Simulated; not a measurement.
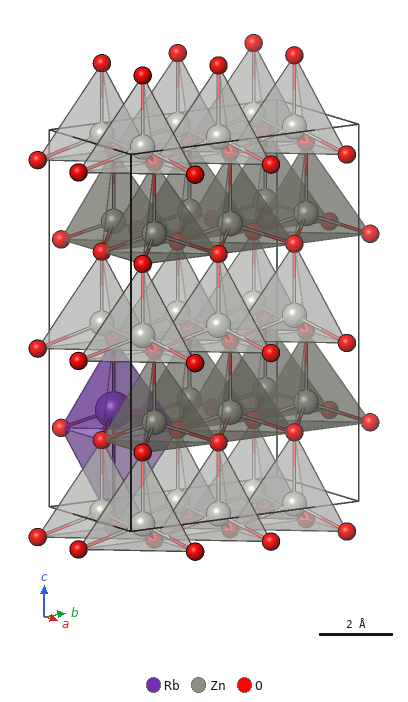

**Figure 1.** The structure as given in the input (polyhedral view of the cell of the calculation, seen slightly off an axis; polyhedra are completed across the faces of the cell). An atom can appear more than once, as a periodic image.

## Run report: RbZn$_{23}$O$_{24}$ (charge −1), field-gradient calculation (part 1 of 2)

The run: field-gradient calculation of RbZn$_{23}$O$_{24}$ (defect cell, 48 atoms in the cell, total charge −1). Method and program: DFT, PBE, plane waves, PAW, no spin polarisation.

The structure derives from an entry of the Crystallography Open Database.

### The input
```yaml
crystal:
  lattice:
    - [6.498616, 0.0, 0.0]
    - [-4.873962, 8.4419498181, 0.0]
    - [0.0, 0.0, 10.411418]
  atoms:
    - { symbol: Rb, position: [0.1666666666, 0.2222222222, 0.25] }
    - { symbol: Zn, position: [0.1666666666, 0.2222222222, 0.75] }
    - { symbol: Zn, position: [0.1666666666, 0.5555555556, 0.25] }
    - { symbol: Zn, position: [0.1666666666, 0.5555555556, 0.75] }
    - { symbol: Zn, position: [0.1666666666, 0.8888888889, 0.25] }
    - { symbol: Zn, position: [0.1666666666, 0.8888888889, 0.75] }
    - { symbol: Zn, position: [0.6666666666, 0.2222222222, 0.25] }
    - { symbol: Zn, position: [0.6666666666, 0.2222222222, 0.75] }
    - { symbol: Zn, position: [0.6666666666, 0.5555555556, 0.25] }
    - { symbol: Zn, position: [0.6666666666, 0.5555555556, 0.75] }
    - { symbol: Zn, position: [0.6666666666, 0.8888888889, 0.25] }
    - { symbol: Zn, position: [0.6666666666, 0.8888888889, 0.75] }
    - { symbol: Zn, position: [0.3333333334, 0.1111111111, 0.0] }
    - { symbol: Zn, position: [0.3333333334, 0.1111111111, 0.5] }
    - { symbol: Zn, position: [0.3333333334, 0.4444444444, 0.0] }
    - { symbol: Zn, position: [0.3333333334, 0.4444444444, 0.5] }
    - { symbol: Zn, position: [0.3333333334, 0.7777777778, 0.0] }
    - { symbol: Zn, position: [0.3333333334, 0.7777777778, 0.5] }
    - { symbol: Zn, position: [0.8333333334, 0.1111111111, 0.0] }
    - { symbol: Zn, position: [0.8333333334, 0.1111111111, 0.5] }
    - { symbol: Zn, position: [0.8333333334, 0.4444444444, 0.0] }
    - { symbol: Zn, position: [0.8333333334, 0.4444444444, 0.5] }
    - { symbol: Zn, position: [0.8333333334, 0.7777777778, 0.0] }
    - { symbol: Zn, position: [0.8333333334, 0.7777777778, 0.5] }
    - { symbol: O, position: [0.3333333334, 0.1111111111, 0.189505] }
    - { symbol: O, position: [0.3333333334, 0.1111111111, 0.689505] }
    - { symbol: O, position: [0.3333333334, 0.4444444444, 0.189505] }
    - { symbol: O, position: [0.3333333334, 0.4444444444, 0.689505] }
    - { symbol: O, position: [0.3333333334, 0.7777777778, 0.189505] }
    - { symbol: O, position: [0.3333333334, 0.7777777778, 0.689505] }
    - { symbol: O, position: [0.8333333334, 0.1111111111, 0.189505] }
    - { symbol: O, position: [0.8333333334, 0.1111111111, 0.689505] }
    - { symbol: O, position: [0.8333333334, 0.4444444444, 0.189505] }
    - { symbol: O, position: [0.8333333334, 0.4444444444, 0.689505] }
    - { symbol: O, position: [0.8333333334, 0.7777777778, 0.189505] }
    - { symbol: O, position: [0.8333333334, 0.7777777778, 0.689505] }
    - { symbol: O, position: [0.1666666666, 0.2222222222, 0.439505] }
    - { symbol: O, position: [0.1666666666, 0.2222222222, 0.939505] }
    - { symbol: O, position: [0.1666666666, 0.5555555556, 0.439505] }
    - { symbol: O, position: [0.1666666666, 0.5555555556, 0.939505] }
    - { symbol: O, position: [0.1666666666, 0.8888888889, 0.439505] }
    - { symbol: O, position: [0.1666666666, 0.8888888889, 0.939505] }
    - { symbol: O, position: [0.6666666666, 0.2222222222, 0.439505] }
    - { symbol: O, position: [0.6666666666, 0.2222222222, 0.939505] }
    - { symbol: O, position: [0.6666666666, 0.5555555556, 0.439505] }
    - { symbol: O, position: [0.6666666666, 0.5555555556, 0.939505] }
    - { symbol: O, position: [0.6666666666, 0.8888888889, 0.439505] }
    - { symbol: O, position: [0.6666666666, 0.8888888889, 0.939505] }
total_charge: -1
kpoints:
  mp_grid: { grid: [1, 1, 1] }
scf:
  occupations: { method: fermi_dirac, width: 0.01 }
hamiltonian:
  xc: pbe
  pseudopotentials: { kind: paw }
output:
  forces: true
  stress: true
  populations: true
  efg:
    quadrupole_moments_barn: { Rb: 0.1335, Zn: 0.122, O: -0.02558 }
    contact_densities: true
```

Machine: 4 threads of Arm Neoverse V1, 24 GiB of memory available, shared host.

Command:
```bash
dft run input.yaml --threads 4 --pin off --max-ram 8192MiB --backend cpu --events-out ev --progress --plain --runs-dir out
```

### What the program printed
```
Rb: output.efg is read without spin–orbit coupling, which moves field gradients at and beside such atoms by some per cent and up to a factor of two; PAW files take it under magnetization.noncollinear and magnetization.spin_orbit
Engine: dft, aarch64-unknown-linux-gnu
Pseudopotentials: kind: paw
Pseudopotential: Rb, paw, valence charge 9, recommended cutoff 420 eV (normal), Rb.paw
Pseudopotential: Zn, paw, valence charge 12, recommended cutoff 420 eV (normal), Zn.paw
Pseudopotential: O, paw, valence charge 6, recommended cutoff 420 eV (normal), O.paw
Functional definition: PBE
  parameter kappa = 0.804
  parameter beta = 0.06672455060314922
  exchange = pbe_x(kappa = kappa, mu = beta*pi^2/3)
  correlation = pbe_c(beta = beta)
Crystal: 48 atoms, lattice volume = 571.181 Å³
Basis set: ecut = 420 eV, 11187 PW (Γ), exchange–correlation on 90×144×144 points (8 copies of the dense FFT grid, shifted against one another)
Bands: 263, of which v1, the nominal top of the filled ones, is band 215 counted from 1 (214 counted from 0)
Symmetry: 1 space group operations
Space group: P1 (ITA 1), of the structure as read, at distance tolerance 8.3e-5 Å
k-points: 1
Non-local potential: Rb, projectors of the file, l = 0: 3, l = 1: 2, l = 2: 2
Non-local potential: Zn, projectors of the file, l = 0: 2, l = 1: 2, l = 2: 3, l = 3: 1
Non-local potential: O, projectors of the file, l = 0: 2, l = 1: 2, l = 2: 1
PAW form: soft (Blöchl's): semilocal exchange-correlation on the pseudo side does not see the compensation charge
PAW one-centre angular grid: Rb, 110 points (default); XC on 64 Gauss nodes
PAW one-centre angular grid: Zn, 590 points (default); XC on 64 Gauss nodes
PAW one-centre angular grid: O, 110 points (default); XC on 64 Gauss nodes
Initial density: superposition of atomic densities (neutral atoms scaled as one to the charged cell's electrons: chi_scale 0, normalization atom), corrected by the library's trained network
Initial wavefunctions: pseudopotential atomic-orbital guess
Functional: x = pbe(κ = 0.804, μ = 0.2195149727645171), c = pbe(β = 0.06672455060314922)
SCF iter   1: F=—  HF=-93211.657311 eV  |F-HF|=—  |Δ(HF+E_count)|=         —  Δρ=1.35e-2  dr2=7.07e-1  ethr=1.77e-3  ⟨swp⟩=5.0  Hψ=1043  notcnv=0  defer=8
preconditioner: auto → LDOS  [insulator: Δε(μ)=0.065 eV  Ē_g=12.543 eV  σ=0.010 eV  W_gap=0.93  n_scr=166 (ndim 8)  ℏωp=32.2 eV  f_vac=0.035  D(μ)=14.13/eV (n_scr^D=92)  ε∞_Penn≈7.6  β→1.0]
SCF iter   2: F=—  HF=-93211.877472 eV  |F-HF|=—  |Δ(HF+E_count)|=   2.20e-1  Δρ=1.70e-2  dr2=9.96e-1  ethr=1.64e-4  ⟨swp⟩=3.0  Hψ=500  notcnv=0  defer=43
SCF iter   3: F=—  HF=-93211.466483 eV  |F-HF|=—  |Δ(HF+E_count)|=   4.11e-1  Δρ=3.18e-3  dr2=7.15e-2  ethr=1.64e-4  ⟨swp⟩=2.0  Hψ=495  notcnv=0  defer=43
SCF iter   4: F=—  HF=-93211.445331 eV  |F-HF|=—  |Δ(HF+E_count)|=   2.12e-2  Δρ=1.48e-3  dr2=2.30e-2  ethr=1.66e-5  ⟨swp⟩=2.0  Hψ=412  notcnv=0  defer=43
SCF iter   5: F=—  HF=-93211.446725 eV  |F-HF|=—  |Δ(HF+E_count)|=   1.39e-3  Δρ=1.67e-3  dr2=2.11e-2  ethr=5.34e-6  ⟨swp⟩=2.0  Hψ=412  notcnv=0  defer=43
SCF iter   6: F=—  HF=-93211.443441 eV  |F-HF|=—  |Δ(HF+E_count)|=   3.28e-3  Δρ=1.02e-3  dr2=8.59e-3  ethr=4.90e-6  ⟨swp⟩=2.0  Hψ=391  notcnv=0  defer=43
SCF iter   7: F=—  HF=-93211.443458 eV  |F-HF|=—  |Δ(HF+E_count)|=   1.67e-5  Δρ=8.44e-4  dr2=6.42e-3  ethr=2.00e-6  ⟨swp⟩=1.0  Hψ=220  notcnv=0  defer=43
SCF iter   8: F=—  HF=-93211.442900 eV  |F-HF|=—  |Δ(HF+E_count)|=   5.58e-4  Δρ=9.26e-4  dr2=5.91e-3  ethr=1.49e-6  ⟨swp⟩=2.0  Hψ=221  notcnv=0  defer=43
SCF iter   9: F=—  HF=-93211.442421 eV  |F-HF|=—  |Δ(HF+E_count)|=   4.78e-4  Δρ=7.51e-4  dr2=3.75e-3  ethr=1.37e-6  ⟨swp⟩=1.0  Hψ=220  notcnv=0  defer=43
SCF iter  10: F=—  HF=-93211.442395 eV  |F-HF|=—  |Δ(HF+E_count)|=   2.68e-5  Δρ=5.91e-4  dr2=2.20e-3  ethr=8.71e-7  ⟨swp⟩=2.0  Hψ=221  notcnv=0  defer=43
SCF iter  11: F=—  HF=-93211.442311 eV  |F-HF|=—  |Δ(HF+E_count)|=   8.40e-5  Δρ=4.56e-4  dr2=1.54e-3  ethr=5.11e-7  ⟨swp⟩=2.0  Hψ=221  notcnv=0  defer=43
SCF iter  12: F=—  HF=-93211.442241 eV  |F-HF|=—  |Δ(HF+E_count)|=   6.95e-5  Δρ=4.47e-4  dr2=1.27e-3  ethr=3.58e-7  ⟨swp⟩=1.0  Hψ=220  notcnv=0  defer=43
SCF iter  13: F=—  HF=-93211.442024 eV  |F-HF|=—  |Δ(HF+E_count)|=   2.17e-4  Δρ=3.10e-4  dr2=5.75e-4  ethr=2.95e-7  ⟨swp⟩=2.0  Hψ=410  notcnv=0  defer=43
SCF iter  14: F=—  HF=-93211.441938 eV  |F-HF|=—  |Δ(HF+E_count)|=   8.67e-5  Δρ=2.07e-4  dr2=2.98e-4  ethr=1.34e-7  ⟨swp⟩=2.0  Hψ=410  notcnv=0  defer=43
SCF iter  15: F=—  HF=-93211.441894 eV  |F-HF|=—  |Δ(HF+E_count)|=   4.41e-5  Δρ=1.35e-4  dr2=1.49e-4  ethr=6.92e-8  ⟨swp⟩=2.0  Hψ=410  notcnv=0  defer=43
SCF iter  16: F=—  HF=-93211.441886 eV  |F-HF|=—  |Δ(HF+E_count)|=   7.49e-6  Δρ=1.10e-4  dr2=1.06e-4  ethr=3.47e-8  ⟨swp⟩=3.0  Hψ=410  notcnv=0  defer=43
SCF iter  17: F=—  HF=-93211.441886 eV  |F-HF|=—  |Δ(HF+E_count)|=   5.16e-7  Δρ=1.25e-4  dr2=1.12e-4  ethr=2.46e-8  ⟨swp⟩=2.0  Hψ=410  notcnv=0  defer=43
SCF iter  18: F=—  HF=-93211.441883 eV  |F-HF|=—  |Δ(HF+E_count)|=   2.09e-6  Δρ=8.10e-5  dr2=5.08e-5  ethr=2.46e-8  ⟨swp⟩=2.0  Hψ=408  notcnv=0  defer=43
SCF iter  19: F=—  HF=-93211.442614 eV  |F-HF|=—  |Δ(HF+E_count)|=   7.31e-4  Δρ=7.78e-5  dr2=4.34e-5  ethr=1.18e-8  ⟨swp⟩=2.0  Hψ=478  notcnv=0  defer=43
SCF iter  20: F=—  HF=-93211.442612 eV  |F-HF|=—  |Δ(HF+E_count)|=   2.78e-6  Δρ=6.35e-5  dr2=2.85e-5  ethr=1.01e-8  ⟨swp⟩=2.0  Hψ=409  notcnv=0  defer=43
SCF iter  21: F=—  HF=-93211.442610 eV  |F-HF|=—  |Δ(HF+E_count)|=   2.12e-6  Δρ=5.57e-5  dr2=2.10e-5  ethr=6.62e-9  ⟨swp⟩=3.0  Hψ=410  notcnv=0  defer=43
SCF iter  22: F=—  HF=-93211.442609 eV  |F-HF|=—  |Δ(HF+E_count)|=   6.13e-7  Δρ=5.40e-5  dr2=1.91e-5  ethr=4.89e-9  ⟨swp⟩=2.0  Hψ=221  notcnv=0  defer=43
SCF iter  23: F=—  HF=-93211.442608 eV  |F-HF|=—  |Δ(HF+E_count)|=   5.42e-7  Δρ=4.86e-5  dr2=1.52e-5  ethr=4.44e-9  ⟨swp⟩=2.0  Hψ=410  notcnv=0  defer=43
SCF iter  24: F=—  HF=-93211.442608 eV  |F-HF|=—  |Δ(HF+E_count)|=   3.20e-7  Δρ=4.26e-5  dr2=1.16e-5  ethr=3.54e-9  ⟨swp⟩=1.0  Hψ=220  notcnv=0  defer=43
SCF iter  25: F=—  HF=-93211.442608 eV  |F-HF|=—  |Δ(HF+E_count)|=   3.21e-7  Δρ=3.58e-5  dr2=8.39e-6  ethr=2.69e-9  ⟨swp⟩=1.0  Hψ=220  notcnv=0  defer=43
SCF iter  26: F=—  HF=-93211.442608 eV  |F-HF|=—  |Δ(HF+E_count)|=   5.20e-8  Δρ=2.97e-5  dr2=5.89e-6  ethr=1.95e-9  ⟨swp⟩=2.0  Hψ=221  notcnv=0  defer=43
SCF iter  27: F=—  HF=-93211.442608 eV  |F-HF|=—  |Δ(HF+E_count)|=   1.02e-7  Δρ=2.06e-5  dr2=3.60e-6  ethr=1.37e-9  ⟨swp⟩=2.0  Hψ=221  notcnv=0  defer=43
SCF iter  28: F=—  HF=-93211.442607 eV  |F-HF|=—  |Δ(HF+E_count)|=   2.15e-7  Δρ=1.74e-5  dr2=2.23e-6  ethr=8.38e-10  ⟨swp⟩=1.0  Hψ=220  notcnv=0  defer=43
SCF iter  29: F=—  HF=-93211.442607 eV  |F-HF|=—  |Δ(HF+E_count)|=   2.51e-7  Δρ=1.43e-5  dr2=1.56e-6  ethr=5.20e-10  ⟨swp⟩=2.0  Hψ=410  notcnv=0  defer=43
SCF iter  30: F=—  HF=-93211.442607 eV  |F-HF|=—  |Δ(HF+E_count)|=   6.45e-8  Δρ=8.23e-6  dr2=6.64e-7  ethr=3.62e-10  ⟨swp⟩=2.0  Hψ=221  notcnv=0  defer=43
SCF iter  31: F=—  HF=-93211.442607 eV  |F-HF|=—  |Δ(HF+E_count)|=   2.93e-8  Δρ=6.26e-6  dr2=3.60e-7  ethr=1.54e-10  ⟨swp⟩=2.0  Hψ=410  notcnv=0  defer=43
SCF iter  32: F=—  HF=-93211.442607 eV  |F-HF|=—  |Δ(HF+E_count)|=   1.91e-8  Δρ=3.55e-6  dr2=1.65e-7  ethr=8.38e-11  ⟨swp⟩=2.0  Hψ=221  notcnv=0  defer=43
SCF iter  33: F=—  HF=-93211.442607 eV  |F-HF|=—  |Δ(HF+E_count)|=   7.42e-9  Δρ=3.27e-6  dr2=1.21e-7  ethr=3.83e-11  ⟨swp⟩=2.0  Hψ=408  notcnv=0  defer=43
SCF iter  34: F=-93211.442607 eV  HF=-93211.442607 eV  |F-HF|=3.32e-8  |Δ(HF+E_count)|=   2.04e-8  Δρ=2.16e-6  dr2=4.06e-8  ethr=2.33e-11  ⟨swp⟩=12.0  Hψ=1418  notcnv=0
SCF 1 converged in 34 iterations: F = -93211.442607 eV  dr2 = 4.06e-8
  greatest PAW one-centre occupation: 0.987 electrons in one spin orbital (limit 2), on the Zn atom at site 21 (counted from 0), in its partial waves of l = 2
```

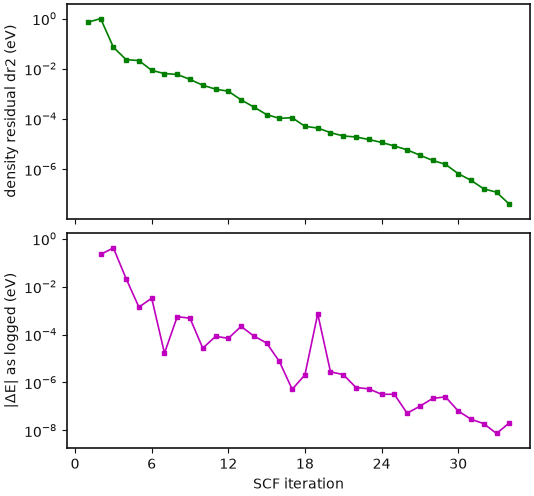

**Figure 2.** Convergence of the self-consistent field: density residual dr2 and size of the energy change against the SCF iteration. The residual falls almost steadily, with no more than small rises.

```
SCF converged after 34 iterations
Free energy (F): -93211.442607 eV
Harris-Foulkes:  -93211.442607 eV  (|F-HF|=3.32e-8)
Internal energy: -93211.428155 eV  (E = F + TS)
E sigma→0 (E₀):  -93211.435381 eV
Entropy (-TS):   -0.014452 eV (-0.301 meV/atom)
Fermi energy:    8.418032 eV
--- Per-component energies (eV) ---
  E_band       = 814.733353
  E_kinetic    = 7457.716325
  E_local      = -46831.986132  (includes V_loc(G=0)·N_el)
  E_nonlocal   = 15588.879819
  E_hartree    = 19191.027103
  E_xc         = -5054.286947
  E_vxc        = -3591.688646  (∫ρ·V_xc dr)
  E_paw        = -48556.344556  (= ΣΔE_a)
  E_vpaw       = -10190.285773  (= ΣTr[D̂ρ^β])
  E_aug_tail   = 0.051609  (compensation charges beyond the density's cutoff)
  E_ewald      = -35006.485374
  E_smearing   = -0.014452  (= −TS)
  E_closure    = -0.000000  (closes the sum)
  E_deformation_potential = -14.492529  (in the stress; not in F)
  Σ components = -93211.442607   (vs F -93211.442607, Δ=0.00e0)
--- Forces (eV/Å), atoms counted from 1 ---
  atom   1  Rb     0.21173227    -0.68093861    -0.58056086
  atom   2  Zn    -0.02132509     0.06582873    -0.12740241
  atom   3  Zn     0.28092561     0.11302892    -0.27020169
  atom   4  Zn     0.00114918     0.04862427     0.05475836
  atom   5  Zn     0.16977085     0.29662324    -0.26719911
  atom   6  Zn    -0.02496199     0.13850907     0.03713093
  atom   7  Zn    -0.02351141    -0.54907655    -0.47739392
  atom   8  Zn    -0.03206835     0.03385884     0.05086818
  atom   9  Zn    -0.29624056     0.06489171    -0.23460654
  atom  10  Zn    -0.05562414     0.04576928     0.05086665
  atom  11  Zn    -0.17484252     0.24299900    -0.24580748
  atom  12  Zn    -0.02911228     0.13251066     0.04545202
  atom  13  Zn     0.17783897    -0.11751459     0.29885088
  atom  14  Zn    -0.18494915     0.06290847     0.02067992
  atom  15  Zn     0.01645401     0.03434194     0.33760868
  atom  16  Zn     0.00838566    -0.35471553     0.03541424
  atom  17  Zn     0.05646814    -0.05869355     0.13913121
  atom  18  Zn     0.01985821    -0.06828519    -0.06119137
  atom  19  Zn    -0.10932689    -0.10552878     0.29631037
  atom  20  Zn     0.23059421     0.07646899     0.02686850
  atom  21  Zn     0.03051898    -0.11883142     0.01184761
  atom  22  Zn     0.03258712    -0.11574276    -0.03215268
  atom  23  Zn    -0.00314004    -0.09404849     0.07349466
  atom  24  Zn     0.02709187    -0.05313215    -0.04505508
  atom  25  O      6.17840200    -3.47696922    -2.27048379
  atom  26  O      0.12015938    -0.12659810     0.13672000
  atom  27  O     -0.12892586     7.39375531    -2.42460578
  atom  28  O      0.02237026     0.09403458     0.13973130
  atom  29  O     -0.11402849    -0.15561718     0.06974840
  atom  30  O      0.01364847    -0.06284849    -0.02840451
  atom  31  O     -6.21545096    -3.32356035    -2.28591227
  atom  32  O     -0.08314949    -0.12705432     0.13351051
  atom  33  O      0.01378189     0.03784908     0.05369567
  atom  34  O      0.01825620    -0.03283626    -0.03542999
  atom  35  O      0.12906772     0.03137875     0.03038257
  atom  36  O      0.02658388    -0.05788864    -0.02126097
  atom  37  O     -0.09140501     0.18186519     7.71535599
  atom  38  O     -0.03231030     0.06406195    -0.15898227
  atom  39  O     -0.05967214     0.07318114     0.10302727
  atom  40  O     -0.13009962     0.07575724    -0.15101562
  atom  41  O     -0.01265114    -0.01269850     0.10758473
  atom  42  O     -0.05250640    -0.02042092    -0.12075530
  atom  43  O     -0.00846654     0.10204870     0.14947551
  atom  44  O     -0.02727706     0.16030021    -0.20114444
  atom  45  O      0.04212381     0.09198681     0.08317457
  atom  46  O      0.08933834     0.09175311    -0.13155649
  atom  47  O     -0.01908196    -0.01186881     0.09942107
  atom  48  O      0.01292181    -0.02937537    -0.12994241
  max |Σ_I F_I| component: 9.86e-5 eV/Å
--- Stress (GPa, compression-positive) ---
       13.342223      -0.173794       0.032514
       -0.173794      10.011051      -0.117768
        0.032514      -0.117767      10.929852
  P = ⅓ Tr σ = 11.4277 GPa (114.277 kbar)
```

Cost: the run behind this (48 atoms in its input) took 18 s on 4 threads of Arm Neoverse V1. The machine was shared with other jobs. The program was a development build.
